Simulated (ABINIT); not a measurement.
# Li3OBr (Pm-3m): a self-consistent loop beyond G0W0, cycle by cycle, part 4 of 4

Aim: iterate the self-energy on Li3OBr (Pm-3m) and follow the gap from cycle to cycle.

ABINIT 10.8.3; LDA and many-body steps on it, plane waves. Known limits of the many-body steps: not at the basis limit; no spin-orbit coupling; coarse k mesh.

So far. Step 20 (QSGW, cycle 6): Against the cycle before, the gap moves by −0.026 eV.

## 22. Screening, 2×2×2 mesh, 36 bands, screening to 87.1 eV

This step: RPA screening on LDA from quasiparticle energies and orbitals, plane waves, norm-conserving pseudopotentials.

run.abi reads:

```
acell 3*1.0 Angstrom
rprim 
  3.948643000000 0.000000000000 0.000000000000
  0.000000000000 3.948643000000 0.000000000000
  0.000000000000 0.000000000000 3.948643000000
ntypat 3
znucl 3 35 8
natom 5
typat 1 1 1 2 3
xred 
  0.500000000000 0.000000000000 0.000000000000
  0.000000000000 0.000000000000 0.500000000000
  0.000000000000 0.500000000000 0.000000000000
  0.500000000000 0.500000000000 0.500000000000
  0.000000000000 0.000000000000 0.000000000000
pp_dirpath "pseudos"
pseudos "Li.upf, Br.upf, O.upf"
ecut 36
ngkpt 2 2 2
nshiftk 1
shiftk 0 0 0
kptopt 1
chksymbreak 0
istwfk *1
occopt 1
irdwfk 1
optdriver 3
nband 36
ecuteps 3.2
inclvkb 2
awtr 1
symchi 1
irdqps 1
gwcalctyp 28
nqptdm 3
qptdm 
  0.5000000000 0.0000000000 0.0000000000
  0.5000000000 0.5000000000 0.0000000000
  0.5000000000 0.5000000000 0.5000000000
indata_prefix "in"
outdata_prefix "out"
tmpdata_prefix "tmp"
```

mrgscr.stdin reads:

```
2
merged
q0_SCR
out_SCR
1
```

Started as:

```console
$ OMP_NUM_THREADS=1 mpirun -n 4 abinit run.abi > log; mrgscr < mrgscr.stdin
```

Numbers of over 12 decimals in the logs are rounded to 6 here.

Output:

```text
.Version 10.8.3 of ABINIT. v10.8.2 released Aug 2026.

 Symmetries : space group Pm -3 m (#221); Bravais cP (primitive cubic)
[... echo of the input left out ...]
== DATASET  1 ==================================================================
-   mpi_nproc: 4, omp_nthreads: 1 (-1 if OMP is not activated)

--- !DatasetInfo
iteration_state: {dtset: 1, }
dimensions: {natom: 5, nkpt: 4, mband: 36, nsppol: 1, nspinor: 1, nspden: 1, mpw: 4337, }
cutoff_energies: {ecut:  36.0, pawecutdg:  -1.0, }
[...]
q-point number  1        q = ( 0.500000, 0.000000, 0.000000) [r.l.u.]
--------------------------------------------------------------------------------
[... chi0 elements left out ...]
  Average fulfillment of the sum rule on Im[epsilon] for q-point    2 :     56.33  [%]

--------------------------------------------------------------------------------
  q-point number  2        q = ( 0.500000, 0.500000, 0.000000) [r.l.u.]
--------------------------------------------------------------------------------
[... chi0 elements left out ...]
  Average fulfillment of the sum rule on Im[epsilon] for q-point    3 :     51.11  [%]

 [... 1 further q-points ...]
```

It took 2.7 s on 4 MPI ranks of Intel Xeon Platinum 8488C (Sapphire Rapids), shared host; peak memory 0.12 GiB; 10 s of CPU time.

This step gave:

| Property | Result |
| --- | --- |
| plasma frequency | 22.20 eV |
| plane waves in the screening matrix | 123 |

This screening reads the quasiparticle levels of the cycle before.

## 23. QSGW, cycle 7

This step: QSGW on LDA, plane waves, norm-conserving pseudopotentials.

Edit run.abi of step 22 so:

```diff
@@ -26,12 +26,10 @@
 irdwfk 1
-optdriver 3
+optdriver 4
 nband 36
-ecuteps 3.2
-inclvkb 2
-awtr 1
-symchi 1
-irdqps 1
 gwcalctyp 28
-nqptdm 3
-qptdm 
+ecutsigx 36
+symsigma 0
+nkptgw 4
+kptgw 
+  0.0000000000 0.0000000000 0.0000000000
   0.5000000000 0.0000000000 0.0000000000
@@ -39,2 +37,12 @@
   0.5000000000 0.5000000000 0.5000000000
+bdgw 
+  6 20
+  6 20
+  6 20
+  6 20
+ecuteps 3.2
+irdscr 1
+ppmodel 1
+irdqps 1
+rhoqpmix 0.3
 indata_prefix "in"
```

Started as:

```console
$ OMP_NUM_THREADS=1 mpirun -n 4 abinit run.abi > log
```

Output:

```text
.Version 10.8.3 of ABINIT. v10.8.2 released Aug 2026.

 Symmetries : space group Pm -3 m (#221); Bravais cP (primitive cubic)
[... echo of the input left out ...]
== DATASET  1 ==================================================================
-   mpi_nproc: 4, omp_nthreads: 1 (-1 if OMP is not activated)

--- !DatasetInfo
iteration_state: {dtset: 1, }
dimensions: {natom: 5, nkpt: 4, mband: 36, nsppol: 1, nspinor: 1, nspden: 1, mpw: 4337, }
cutoff_energies: {ecut:  36.0, pawecutdg:  -1.0, }
[...]
.  kptgw no:  2; Maximum DeltaE = (  -0.004   0.000) for band index: 15
.  kptgw no:  3; Maximum DeltaE = (  -0.004  -0.001) for band index:  3
.  kptgw no:  4; Maximum DeltaE = (  -0.003   0.007) for band index:  3

== END DATASET(S) ==============================================================
================================================================================

 -outvars: echo values of variables after computation  --------
           etotal      0.0000000000E+00
            nband          36
             nkpt           4
          spgroup         221
 [... the other variables as echoed above ...]

 Calculation completed.
```

The job ended after 7.4 s (4 MPI ranks; peak memory 0.93 GiB).

Numbers from this step:

```yaml
quasiparticle_gap_on_the_mesh: 7.037 eV
gap_of_the_density_functional_on_the_mesh: 4.253 eV
k_of_the_valence_top: 0.5, 0.5, 0
k_of_the_conduction_bottom: 0.5, 0.5, 0
least_direct_quasiparticle_gap_on_the_computed_points: 7.037 eV
```

Against the cycle before, the gap moves by −0.011 eV.

## 24. Side by side

Times are wall times on 4 MPI ranks of Intel Xeon Platinum 8488C (Sapphire Rapids), shared host, good to a factor of about two. A run's time includes the screening step that it read.

| run | mesh | bands | screening cutoff (eV) | DFT gap (eV) | gap on the mesh (eV) | direct (eV) | ε∞ used | time |
| --- | --- | --- | --- | --- | --- | --- | --- | --- |
| G0W0 | 2×2×2 | 36 | 87.1 | 4.253 | 6.074 | 6.074 | 4.49 | 6.5 s |
| QSGW, cycle 1 | 2×2×2 | 36 | 87.1 | 4.253 | 6.454 | 6.454 | 4.49 | 11 s |
| QSGW, cycle 2 | 2×2×2 | 36 | 87.1 | 4.253 | 6.945 | 6.945 | 3.63 | 13 s |
| QSGW, cycle 3 | 2×2×2 | 36 | 87.1 | 4.253 | 7.097 | 7.097 | 3.51 | 13 s |
| QSGW, cycle 4 | 2×2×2 | 36 | 87.1 | 4.253 | 7.106 | 7.106 | 3.48 | 13 s |
| QSGW, cycle 5 | 2×2×2 | 36 | 87.1 | 4.253 | 7.074 | 7.074 | 3.48 | 13 s |
| QSGW, cycle 6 | 2×2×2 | 36 | 87.1 | 4.253 | 7.048 | 7.048 | 3.48 | 13 s |
| QSGW, cycle 7 | 2×2×2 | 36 | 87.1 | 4.253 | 7.037 | 7.037 | 3.49 | 13 s |

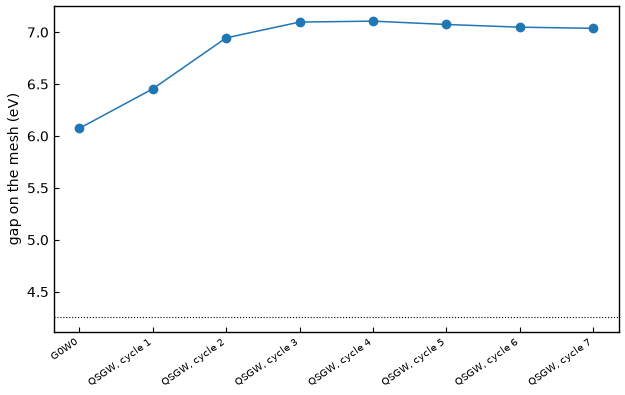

The gap through the cycles; the dotted line is the starting gap.

## 25. Results

| Item | Value |
| --- | --- |
| G0W0 | 6.074 eV |
| QSGW, cycle 1 | 6.454 eV |
| QSGW, cycle 2 | 6.945 eV |
| QSGW, cycle 3 | 7.097 eV |
| QSGW, cycle 4 | 7.106 eV |
| QSGW, cycle 5 | 7.074 eV |
| QSGW, cycle 6 | 7.048 eV |
| QSGW, cycle 7 | 7.037 eV |
| known limits | not at the basis limit; no spin-orbit coupling; coarse k mesh |

In words: Only the bands that the input lists are updated; the others, empty or deep, keep the functional's energies or take a rigid shift. QSGW ends at 7.04 eV, +0.96 eV from G0W0, after 7 cycles that took 85 s beside the first screening; the last moved the gap by 0.011 eV. Bands and cutoff are finite, so the gap is not at the basis limit. The miss can reach some tenths of an eV and take either sign; the mesh is an error of its own. The 2×2×2 mesh is coarse for this cell, which bears on the long-range parts of exchange and screening. In the updated screening the q = 0 part is built from Kohn-Sham bands under a rigid shift, the other q from the quasiparticle levels. The many-body steps are scalar-relativistic: spin-orbit coupling is not in them.

[Paths, hosts, dates, memory and timing lines, banners, echoed tables and standing remarks are left out of the program output.]

[Logs are printed without paths, hosts, clocks, repeated set-up lines and the standing remarks that a program may print on its own settings, such as how far it seeks lower states.]

[Runs of the session that timed out or met a known fault of the program may be left out.]

[Hosts, paths, dates, database ids (printed as entryN), source tags and the programs' standing remarks are cut or masked in the printed files.]

[G0W0 gaps are taken among the corrected bands and points alone; a level outside them can change the order at an edge.]

[Where the unnamed code stands beside ABINIT at settings called matched, ABINIT's density can come from a denser mesh and the files from another edition; pairs whose starting gaps differed by over 0.03 eV were left out, so agreement reads better than it is.]
